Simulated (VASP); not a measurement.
# Vibrational modes of Bi

Bismuth (Bi) in the trigonal space group R3̄m. The arrows show how the atoms move in two of the vibrations at the zone centre; half a period later all arrows turn round. Modes computed with PBEsol+D3(BJ) in VASP (12 × 12 × 12 k-points), at the computed lattice constants.

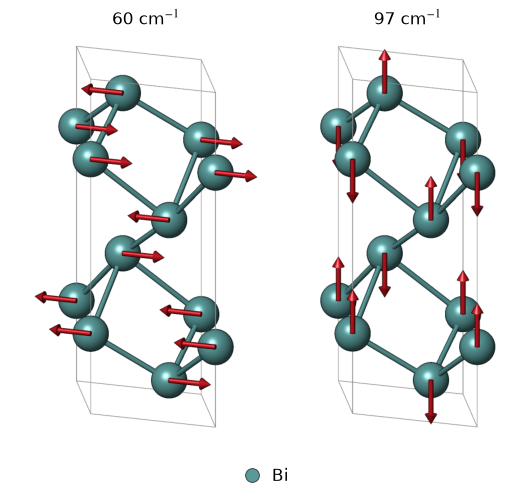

The mode at 60 cm⁻¹ is twofold, so the motion can also point elsewhere. The mode at 97 cm⁻¹.

The run (VASP, finite displacements, PBEsol+D3(BJ), Bi, 2 atoms, k-mesh 12×12×12, cutoff 450 eV) took 3.4 min on 4 MPI ranks of AMD EPYC 9R45 (Zen 5), shared host.
